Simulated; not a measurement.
## Charge state −3 of V_Al in AlN (P6_3mc)

One charge state (−3) of a vacancy in AlN (P6_3mc), run in a cell of 72 host atoms with 1 Al taken out.

Program: an electronic-structure code. Level of theory: plane-wave PAW DFT, r2SCAN; relaxation and single points of a defect supercell at fixed charge in a uniform background. Results are calculated unless marked as measured.

## Step 1: Set-up

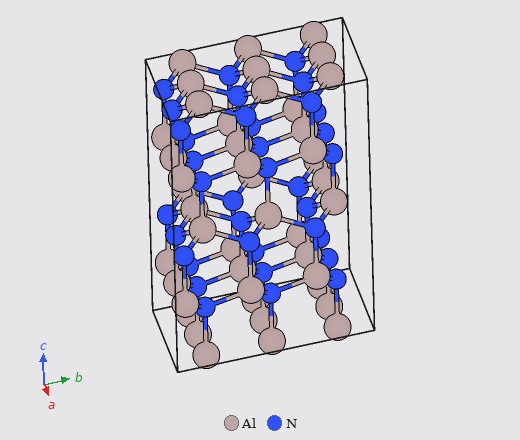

The cell as given, slightly off an axis (aluminium light grey, nitrogen blue). Some periodic images of atoms are drawn too.

The cell holds 71 atoms: 35 Al and 36 N. Its edges and angles: a = 9.320 Å, b = 9.320 Å, c = 9.956 Å, α = 90.0°, β = 90.0°, γ = 120.0°. It derives from AlN (space group P6_3mc). Nearest the centre at fractional (0.444, 0.556, 0.500): N11 at 1.89 Å, N42 at 1.89 Å, N34 at 1.89 Å, N39 at 1.90 Å, Al9 at 3.07 Å, Al40 at 3.07 Å, Al33 at 3.07 Å, Al13 at 3.07 Å. The cell carries charge −3.

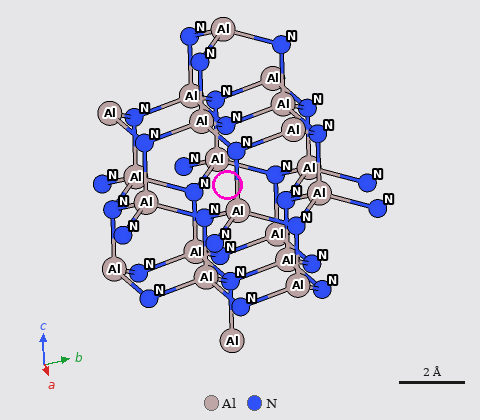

The atoms within 5 Å of the centre. A ring marks the centre wherever it is empty.

Structure file:

```xyz
71
Lattice="9.3196 0.0000 0.0000 -4.6598 8.0710 0.0000 0.0000 0.0000 9.9565" Properties=species:S:1:pos:R:3 pbc="T T T"
Al    1.5533    0.8968    2.4852
Al    0.0000    1.7936    4.9743
N     1.5533    0.8968    4.3848
N     0.0000    1.7936    1.8957
Al    1.5533    0.8968    7.4634
Al    0.0000    1.7936    9.9525
N     1.5533    0.8968    9.3631
N     0.0000    1.7936    6.8739
Al    0.0000    3.5871    2.4852
Al   -1.5533    4.4839    4.9743
N     0.0000    3.5871    4.3848
N    -1.5533    4.4839    1.8957
Al    0.0000    3.5871    7.4634
Al   -1.5533    4.4839    9.9525
N     0.0000    3.5871    9.3631
N    -1.5533    4.4839    6.8739
Al   -1.5533    6.2774    2.4852
Al   -3.1065    7.1742    4.9743
N    -1.5533    6.2774    4.3848
N    -3.1065    7.1742    1.8957
Al   -1.5533    6.2774    7.4634
Al   -3.1065    7.1742    9.9525
N    -1.5533    6.2774    9.3631
N    -3.1065    7.1742    6.8739
Al    4.6598    0.8968    2.4852
Al    3.1065    1.7936    4.9743
N     4.6598    0.8968    4.3848
N     3.1065    1.7936    1.8957
Al    4.6598    0.8968    7.4634
Al    3.1065    1.7936    9.9525
N     4.6598    0.8968    9.3631
N     3.1065    1.7936    6.8739
Al    3.1065    3.5871    2.4852
N     3.1065    3.5871    4.3848
N     1.5533    4.4839    1.8957
Al    3.1065    3.5871    7.4634
Al    1.5533    4.4839    9.9525
N     3.1065    3.5871    9.3631
N     1.5533    4.4839    6.8739
Al    1.5533    6.2774    2.4852
Al    0.0000    7.1742    4.9743
N     1.5533    6.2774    4.3848
N     0.0000    7.1742    1.8957
Al    1.5533    6.2774    7.4634
Al    0.0000    7.1742    9.9525
N     1.5533    6.2774    9.3631
N     0.0000    7.1742    6.8739
Al    7.7663    0.8968    2.4852
Al    6.2130    1.7936    4.9743
N     7.7663    0.8968    4.3848
N     6.2130    1.7936    1.8957
Al    7.7663    0.8968    7.4634
Al    6.2130    1.7936    9.9525
N     7.7663    0.8968    9.3631
N     6.2130    1.7936    6.8739
Al    6.2130    3.5871    2.4852
Al    4.6598    4.4839    4.9743
N     6.2130    3.5871    4.3848
N     4.6598    4.4839    1.8957
Al    6.2130    3.5871    7.4634
Al    4.6598    4.4839    9.9525
N     6.2130    3.5871    9.3631
N     4.6598    4.4839    6.8739
Al    4.6598    6.2774    2.4852
Al    3.1065    7.1742    4.9743
N     4.6598    6.2774    4.3848
N     3.1065    7.1742    1.8957
Al    4.6598    6.2774    7.4634
Al    3.1065    7.1742    9.9525
N     4.6598    6.2774    9.3631
N     3.1065    7.1742    6.8739
```

The host's dielectric constants go in as inputs: (4.49, 4.49, 4.72) for the electrons alone, (8.15, 8.15, 9.65) with the ions, computed on the host (DFPT, PBEsol, on the r2SCAN cell), and a cell off the functional's own equilibrium shifts the ionic part.

The cell's shortest repeat is 9.3 Å.

## Step 2: Relaxation, r2SCAN

Random displacements of about 0.05 Å break the site symmetry at the start, so that the relaxation can reach a distorted minimum if there is one. Forces are taken at one point at (¼, ¼, ¼). The cell holds 3 electrons more than the neutral one, with a uniform background that keeps it neutral on the whole.

The input, qm3.relax/input.yaml:

```yaml
crystal:
  lattice:
    - [9.31956554, 9.0e-08, 0.0]
    - [-4.65978284, 8.07098046, 0.0]
    - [0.0, 0.0, 9.95647772]
  atoms:
    - { symbol: Al, position: [0.22222222, 0.11111111, 0.24960167] }
    - { symbol: Al, position: [0.11111111, 0.22222222, 0.49960167] }
    - { symbol: "N", position: [0.22222222, 0.11111111, 0.44039833] }
    - { symbol: "N", position: [0.11111111, 0.22222222, 0.19039833] }
    - { symbol: Al, position: [0.22222222, 0.11111111, 0.74960167] }
    - { symbol: Al, position: [0.11111111, 0.22222222, 0.99960167] }
    - { symbol: "N", position: [0.22222222, 0.11111111, 0.94039833] }
    - { symbol: "N", position: [0.11111111, 0.22222222, 0.69039833] }
    - { symbol: Al, position: [0.22222222, 0.44444444, 0.24960167] }
    - { symbol: Al, position: [0.11111111, 0.55555556, 0.49960167] }
    - { symbol: "N", position: [0.22222222, 0.44444444, 0.44039833] }
    - { symbol: "N", position: [0.11111111, 0.55555556, 0.19039833] }
    - { symbol: Al, position: [0.22222222, 0.44444444, 0.74960167] }
    - { symbol: Al, position: [0.11111111, 0.55555556, 0.99960167] }
    - { symbol: "N", position: [0.22222222, 0.44444444, 0.94039833] }
    - { symbol: "N", position: [0.11111111, 0.55555556, 0.69039833] }
    - { symbol: Al, position: [0.22222222, 0.77777778, 0.24960167] }
    - { symbol: Al, position: [0.11111111, 0.88888889, 0.49960167] }
    - { symbol: "N", position: [0.22222222, 0.77777778, 0.44039833] }
    - { symbol: "N", position: [0.11111111, 0.88888889, 0.19039833] }
    - { symbol: Al, position: [0.22222222, 0.77777778, 0.74960167] }
    - { symbol: Al, position: [0.11111111, 0.88888889, 0.99960167] }
    - { symbol: "N", position: [0.22222222, 0.77777778, 0.94039833] }
    - { symbol: "N", position: [0.11111111, 0.88888889, 0.69039833] }
    - { symbol: Al, position: [0.55555556, 0.11111111, 0.24960167] }
    - { symbol: Al, position: [0.44444444, 0.22222222, 0.49960167] }
    - { symbol: "N", position: [0.55555556, 0.11111111, 0.44039833] }
    - { symbol: "N", position: [0.44444444, 0.22222222, 0.19039833] }
    - { symbol: Al, position: [0.55555556, 0.11111111, 0.74960167] }
    - { symbol: Al, position: [0.44444444, 0.22222222, 0.99960167] }
    - { symbol: "N", position: [0.55555556, 0.11111111, 0.94039833] }
    - { symbol: "N", position: [0.44444444, 0.22222222, 0.69039833] }
    - { symbol: Al, position: [0.55555556, 0.44444444, 0.24960167] }
    - { symbol: "N", position: [0.55555556, 0.44444444, 0.44039833] }
    - { symbol: "N", position: [0.44444444, 0.55555556, 0.19039833] }
    - { symbol: Al, position: [0.55555556, 0.44444444, 0.74960167] }
    - { symbol: Al, position: [0.44444444, 0.55555556, 0.99960167] }
    - { symbol: "N", position: [0.55555556, 0.44444444, 0.94039833] }
    - { symbol: "N", position: [0.44444444, 0.55555556, 0.69039833] }
    - { symbol: Al, position: [0.55555556, 0.77777778, 0.24960167] }
    - { symbol: Al, position: [0.44444444, 0.88888889, 0.49960167] }
    - { symbol: "N", position: [0.55555556, 0.77777778, 0.44039833] }
    - { symbol: "N", position: [0.44444444, 0.88888889, 0.19039833] }
    - { symbol: Al, position: [0.55555556, 0.77777778, 0.74960167] }
    - { symbol: Al, position: [0.44444444, 0.88888889, 0.99960167] }
    - { symbol: "N", position: [0.55555556, 0.77777778, 0.94039833] }
    - { symbol: "N", position: [0.44444444, 0.88888889, 0.69039833] }
    - { symbol: Al, position: [0.88888889, 0.11111111, 0.24960167] }
    - { symbol: Al, position: [0.77777778, 0.22222222, 0.49960167] }
    - { symbol: "N", position: [0.88888889, 0.11111111, 0.44039833] }
    - { symbol: "N", position: [0.77777778, 0.22222222, 0.19039833] }
    - { symbol: Al, position: [0.88888889, 0.11111111, 0.74960167] }
    - { symbol: Al, position: [0.77777778, 0.22222222, 0.99960167] }
    - { symbol: "N", position: [0.88888889, 0.11111111, 0.94039833] }
    - { symbol: "N", position: [0.77777778, 0.22222222, 0.69039833] }
    - { symbol: Al, position: [0.88888889, 0.44444444, 0.24960167] }
    - { symbol: Al, position: [0.77777778, 0.55555556, 0.49960167] }
    - { symbol: "N", position: [0.88888889, 0.44444444, 0.44039833] }
    - { symbol: "N", position: [0.77777778, 0.55555556, 0.19039833] }
    - { symbol: Al, position: [0.88888889, 0.44444444, 0.74960167] }
    - { symbol: Al, position: [0.77777778, 0.55555556, 0.99960167] }
    - { symbol: "N", position: [0.88888889, 0.44444444, 0.94039833] }
    - { symbol: "N", position: [0.77777778, 0.55555556, 0.69039833] }
    - { symbol: Al, position: [0.88888889, 0.77777778, 0.24960167] }
    - { symbol: Al, position: [0.77777778, 0.88888889, 0.49960167] }
    - { symbol: "N", position: [0.88888889, 0.77777778, 0.44039833] }
    - { symbol: "N", position: [0.77777778, 0.88888889, 0.19039833] }
    - { symbol: Al, position: [0.88888889, 0.77777778, 0.74960167] }
    - { symbol: Al, position: [0.77777778, 0.88888889, 0.99960167] }
    - { symbol: "N", position: [0.88888889, 0.77777778, 0.94039833] }
    - { symbol: "N", position: [0.77777778, 0.88888889, 0.69039833] }
  host:
    repeats: [3, 3, 2]
    atoms:
      - { symbol: Al, position: [0.66666667, 0.33333333, 0.49920333] }
      - { symbol: Al, position: [0.33333333, 0.66666667, 0.99920333] }
      - { symbol: "N", position: [0.66666667, 0.33333333, 0.88079667] }
      - { symbol: "N", position: [0.33333333, 0.66666667, 0.38079667] }
total_charge: -3
basis:
  ecutwfc: 500
  xc_grid: 2
hamiltonian:
  xc: r2scan
  pseudopotentials: { kind: paw, paw: { folder: soft_1 } }
kpoints:
  mp_grid: { grid: [1, 1, 1], shift: [0.25, 0.25, 0.25] }
scf:
  occupations: { method: fixed }
  max_iter: 100
output:
  forces: true
  charged_corrections:
    epsilon: [4.49, 4.49, 4.72]
    static_epsilon: [8.15, 8.15, 9.65]
    defect_position: [0.444444, 0.555556, 0.499602]
relax:
  f_tol: 0.02
  max_steps: 80
  random_displacement: { amplitude: 0.05, seed: 5762 }
checkpoint:
  write: "../qm3.relax.run"
  compress: false
  write_wavefunctions: true
  write_every: 100000
```

The run is started by

```bash
> dft run input.yaml --threads 4 --pin off --max-ram 15073MiB --backend cpu --events-out ev --progress --plain --runs-dir out
```

Numbers of over 12 decimals in the logs are rounded to 6 here.

The log of the run:

```text
[... repeated set-up lines and file paths are left out, and long positions are rounded to six places ...]
Engine: dft, aarch64-unknown-linux-gnu
Pseudopotentials: kind: paw
Pseudopotential: Al, paw, valence charge 3, recommended cutoff 500 eV (meta_gga), soft_1/Al.paw
Pseudopotential: N, paw, valence charge 5, recommended cutoff 500 eV (meta_gga), soft_1/N.paw
Functional definition: r2SCAN
  parameter k0 = 0.174
  parameter k1 = 0.065
  parameter a1 = 4.9479
  exchange = r2scan_x(k0 = k0, k1 = k1, a1 = a1)
  correlation = r2scan_c
Crystal: 71 atoms, lattice volume = 748.907 Å³
Basis set: ecut = 500 eV, 18913 PW (Γ), exchange–correlation on 144×144×150 points (8 copies of the dense FFT grid, shifted against one another)
Bands: 215, of which v1, the nominal top of the filled ones, is band 144 counted from 1 (143 counted from 0)
Symmetry: 1 space group operations
k-points: 1
Non-local potential: Al, projectors of the file, l = 0: 2, l = 1: 2, l = 2: 1
Non-local potential: N, projectors of the file, l = 0: 2, l = 1: 2, l = 2: 1
PAW form: soft (Blöchl's): semilocal exchange-correlation on the pseudo side does not see the compensation charge
PAW frozen core: Al, regenerated for the run's functional (the file was generated under x = pbe(κ = 0.804, μ = 0.219515), c = pbe(β = 0.066725))
PAW frozen core: N, regenerated for the run's functional (the file was generated under x = pbe(κ = 0.804, μ = 0.219515), c = pbe(β = 0.066725))
PAW one-centre angular grid: Al, 302 points (default); XC on 160 Gauss nodes
PAW one-centre angular grid: N, 302 points (default); XC on 160 Gauss nodes
Initial density: superposition of atomic densities (chi_scale 0.1, normalization cell, long waves kept (reshape's long-wave potential 0.16 eV rms))
Initial wavefunctions: pseudopotential atomic-orbital guess
Functional: x = r2scan, c = r2scan; τ floored in thin density (d = 2e-4 eV/Å³)
SCF iter   1: F=—  HF=-32876.837344 eV  |F-HF|=—  |Δ(HF+E_count)|=         —  Δρ=1.23e-1  dr2=1.44e2  dr2_τ=1.78e1  ethr=3.10e-3  ⟨swp⟩=5.0  Hψ=695  notcnv=0  defer=64
preconditioner: auto → Resta (q_TF=auto, 2.327 Å⁻¹)  ε∞=3.3  [insulator: Δε(μ)=4.658 eV  Ē_g=15.057 eV  n_scr=156 (ndim 8)  ℏωp=23.0 eV  f_vac=0.000  ε∞_Penn≈3.3]
SCF iter   2: F=—  HF=-32844.363307 eV  |F-HF|=—  |Δ(HF+E_count)|=    3.25e1  Δρ=4.62e-2  dr2=1.08e1  dr2_τ=3.21e0  ethr=3.10e-3  ⟨swp⟩=4.0  Hψ=471  notcnv=0  defer=66
SCF iter   3: F=—  HF=-32847.739082 eV  |F-HF|=—  |Δ(HF+E_count)|=    3.38e0  Δρ=2.32e-2  dr2=2.80e0  dr2_τ=1.64e-1  ethr=3.10e-3  ⟨swp⟩=3.0  Hψ=327  notcnv=0  defer=65
SCF iter   4: F=—  HF=-32848.081492 eV  |F-HF|=—  |Δ(HF+E_count)|=   3.42e-1  Δρ=7.42e-3  dr2=4.95e-1  dr2_τ=7.02e-2  ethr=9.71e-4  ⟨swp⟩=2.0  Hψ=267  notcnv=0  defer=66
SCF iter   5: F=—  HF=-32847.988805 eV  |F-HF|=—  |Δ(HF+E_count)|=   9.27e-2  Δρ=1.46e-3  dr2=1.06e-2  dr2_τ=1.20e-3  ethr=1.72e-4  ⟨swp⟩=2.0  Hψ=337  notcnv=0  defer=69
SCF iter   6: F=—  HF=-32847.990311 eV  |F-HF|=—  |Δ(HF+E_count)|=   1.51e-3  Δρ=4.16e-4  dr2=1.55e-3  dr2_τ=1.07e-4  ethr=3.67e-6  ⟨swp⟩=2.0  Hψ=266  notcnv=0  defer=69
SCF iter   7: F=—  HF=-32847.989741 eV  |F-HF|=—  |Δ(HF+E_count)|=   5.70e-4  Δρ=1.49e-4  dr2=1.74e-4  dr2_τ=2.09e-5  ethr=5.37e-7  ⟨swp⟩=2.0  Hψ=279  notcnv=0  defer=69
SCF iter   8: F=-32847.989720 eV  HF=-32847.989722 eV  |F-HF|=1.95e-6  |Δ(HF+E_count)|=   1.96e-5  Δρ=3.16e-5  dr2=6.55e-6  dr2_τ=7.48e-7  ethr=3.47e-9  ⟨swp⟩=3.0  Hψ=792  notcnv=0
SCF 1 converged in 8 iterations: F = -32847.989720 eV  dr2 = 6.55e-6
  greatest PAW one-centre occupation: 0.808 electrons in one spin orbital (limit 2), on the N atom at site 38 (counted from 0), in its partial waves of l = 0
relax step   1: F+E_penalty+E_count = -32847.98971988 eV  Δ(F+E_penalty+E_count) = +0.000e0 eV  max|allowed force component| = 3.795e0 eV/Å  Δτ_max = 0.0000 Å  (8 SCF iters, dr2 threshold 1.00e-5 eV, accepted)
[...]
relax step   2: F+E_penalty+E_count = -32851.56815107 eV  Δ(F+E_penalty+E_count) = -3.578e0 eV  max|allowed force component| = 1.626e0 eV/Å  Δτ_max = 0.1538 Å  (6 SCF iters, dr2 threshold 1.00e-4 eV, accepted)
relax step   3: F+E_penalty+E_count = -32852.63310872 eV  Δ(F+E_penalty+E_count) = -1.065e0 eV  max|allowed force component| = 2.260e-1 eV/Å  Δτ_max = 0.1410 Å  (6 SCF iters, dr2 threshold 1.00e-4 eV, accepted)
relax step   4: F+E_penalty+E_count = -32852.64457138 eV  Δ(F+E_penalty+E_count) = -1.146e-2 eV  max|allowed force component| = 1.140e-1 eV/Å  Δτ_max = 0.0405 Å  (5 SCF iters, dr2 threshold 3.19e-6 eV, accepted)
relax step   5: F+E_penalty+E_count = -32852.64425494 eV  Δ(F+E_penalty+E_count) = +3.164e-4 eV  max|allowed force component| = 7.777e-2 eV/Å  Δτ_max = 0.0244 Å  (6 SCF iters, dr2 threshold 8.13e-7 eV, rejected (line search))
relax step   6: F+E_penalty+E_count = -32852.64669202 eV  Δ(F+E_penalty+E_count) = -2.121e-3 eV  max|allowed force component| = 3.782e-2 eV/Å  Δτ_max = 0.0119 Å  (6 SCF iters, accepted)
[...]
relax step   7: F+E_penalty+E_count = -32852.64711577 eV  Δ(F+E_penalty+E_count) = -4.237e-4 eV  max|allowed force component| = 1.108e-2 eV/Å  Δτ_max = 0.0119 Å  (6 SCF iters, accepted)
NSCF: frozen V_eff on 1 k-points
the band table was solved once a step of the walk had ended and its energy, with any forces and stress, was formed, with the checks that follow a solve (1212 applications of the Hamiltonian). They found nothing against the state; [...]
iter 1 solved again at ethr=4.86e-12 eV; its pass at ethr=3.10e-3 eV (dr2=1.40e-8 eV) is discarded
SCF iter   1: F=—  HF=-32852.647116 eV  |F-HF|=—  |Δ(HF+E_count)|=         —  Δρ=1.33e-6  dr2=1.39e-8  dr2_τ=1.64e-9  ethr=4.86e-12  ⟨swp⟩=1.0  Hψ=600  notcnv=0
SCF iter   2: F=-32852.647116 eV  HF=-32852.647116 eV  |F-HF|=6.04e-10  |Δ(HF+E_count)|=   1.34e-9  Δρ=5.28e-7  dr2=2.33e-9  dr2_τ=2.79e-10  ethr=4.81e-12  ⟨swp⟩=3.0  Hψ=432  notcnv=0
SCF 8 converged in 2 iterations: F = -32852.647116 eV  dr2 = 2.33e-9
NSCF: frozen V_eff on 1 k-points
the band table was solved once a step of the walk had ended and its energy, with any forces and stress, was formed, with the checks that follow a solve (804 applications of the Hamiltonian). They found nothing against the state; [...]
SCF converged after 2 iterations
Free energy (F): -32852.647116 eV
Harris-Foulkes:  -32852.647116 eV  (|F-HF|=6.04e-10)
Internal energy: -32852.647116 eV  (E = F + TS)
E sigma→0 (E₀):  -32852.647116 eV
Fermi energy:    8.075703 eV
--- Per-component energies (eV) ---
  E_band       = 352.193905
  E_kinetic    = 5695.954784
  E_local      = -7777.234334  (includes V_loc(G=0)·N_el)
  E_nonlocal   = 1570.111573
  E_hartree    = 2886.772410
  E_xc         = -3458.401314
  E_vxc        = -4250.784450  (∫ρ·V_xc dr)
  E_paw        = -21308.581998  (= ΣΔE_a)
  E_vpaw       = -886.974846  (= ΣTr[D̂ρ^β])
  E_aug_tail   = 0.000415  (compensation charges beyond the density's cutoff)
  E_vtau       = 227.576179  (kinetic-family band-sum trace: ∫τ·v_τ [+ j·A + Jᵃ·Aᵃ] dr)
  E_ewald      = -10458.100535
  E_core_change = -3.168116  (= ΣΔE_core)
  E_smearing   = -0.000000  (= −TS)
  E_closure    = 0.000000  (closes the sum)
  E_deformation_potential = -50.726667  (in the stress; not in F)
  Σ components = -32852.647116   (vs F -32852.647116, Δ=0.00e0)
--- Forces (eV/Å), atoms counted from 1 ---
  atom   1  Al    -0.00420124    -0.00201441    -0.00249855
  atom   2  Al     0.00350852     0.00109055    -0.00169788
  [... 6 atoms left out ...]
  atom   9  Al    -0.00429948    -0.00123014     0.00118292
  [... 1 atom left out ...]
  atom  11  N     -0.00305530    -0.00022590    -0.00079252
  [... 1 atom left out ...]
  atom  13  Al    -0.00635603    -0.00216520    -0.00141524
  [... 19 atoms left out ...]
  atom  33  Al    -0.00272693    -0.00069482     0.00047964
  atom  34  N     -0.00819194     0.00190377    -0.00369773
  [... 1 atom left out ...]
  atom  36  Al    -0.00334991    -0.00188756    -0.00063600
  [... 2 atoms left out ...]
  atom  39  N      0.01082341     0.00154939     0.00089650
  atom  40  Al    -0.00335358    -0.00003397     0.00103110
  [... 1 atom left out ...]
  atom  42  N     -0.00383104    -0.00412449    -0.00270734
  [... 1 atom left out ...]
  atom  44  Al    -0.00510489     0.00090909    -0.00090830
  [... 27 atoms left out ...]
  max |Σ_I F_I| component: 5.18e-2 eV/Å
--- Charged-cell corrections in eV (Makov–Payne, q = -3.000 e, ε = [8.150, 8.150, 9.650]) ---
  F (periodic)     = -32852.647116  (uncorrected; the corrections below are reported, never added to it)
  E_corr1          = +2.364997  (monopole, q²α_M/2ε̄L, of the cell on which ε is isotropic)
  F Makov-Payne    = -32850.282118  (F + E_corr1; no measured alignment; for a localised charge, not one spread in a band: unchecked)
  no potential alignment in this run, which stands beside a crystal: run the host's input off dft write-host-input, and read the two finished runs by dft place-levels (neither reads a slab, a wire or a sheet, whose cell leaves a vacuum)
--- Band table (eV) ---
  k-point 0: bands = ["-9.1690", "-8.8932", "-8.7245", "-8.6580", [... 207 left out ...] "17.5762", "17.6741", "17.7421", "17.8524"]
--- Relaxed structure (7 steps of the walk, 6 accepted, 0 SCFs on fresh bases) ---
  F+E_penalty+E_count = -32852.64711577 eV   max|allowed force component| = 1.108e-2 eV/Å
  atoms:
    - { symbol: Al, position: [0.221801, 0.111837, 0.251467] }
    - { symbol: Al, position: [0.113897, 0.228108, 0.498809] }
    [... 6 atoms left out ...]
    - { symbol: Al, position: [0.224606, 0.446011, 0.254956] }
    [... 1 atom left out ...]
    - { symbol: N, position: [0.200436, 0.434031, 0.434626] }
    [... 1 atom left out ...]
    - { symbol: Al, position: [0.224469, 0.445956, 0.747933] }
    [... 19 atoms left out ...]
    - { symbol: Al, position: [0.553071, 0.445877, 0.254931] }
    - { symbol: N, position: [0.564508, 0.434487, 0.434703] }
    [... 1 atom left out ...]
    - { symbol: Al, position: [0.553074, 0.445887, 0.747902] }
    [... 2 atoms left out ...]
    - { symbol: N, position: [0.443609, 0.555262, 0.721265] }
    - { symbol: Al, position: [0.552949, 0.774346, 0.254955] }
    [... 1 atom left out ...]
    - { symbol: N, position: [0.565003, 0.798637, 0.434610] }
    [... 1 atom left out ...]
    - { symbol: Al, position: [0.552990, 0.774456, 0.747911] }
    [... 27 atoms left out ...]
```

Run time: 82 s. Hardware: 4 threads of Arm Neoverse V2, shared host; peak memory 1.6 GiB.

(Continued in part 2 of 2.)

[Logs are printed without paths, hosts, clocks, repeated set-up lines and the standing remarks that a program may print on its own settings, such as how far it seeks lower states.]

[Hosts, paths, dates, database ids (printed as entryN), source tags and the programs' standing remarks are cut or masked in the printed files.]

[A defect's name tells the site on which it was built; relaxed atoms can leave that site.]

[For some hosts the program warned that the k-mesh of the response run may be too coarse for force constants and the static dielectric constant; such warnings are not shown here.]
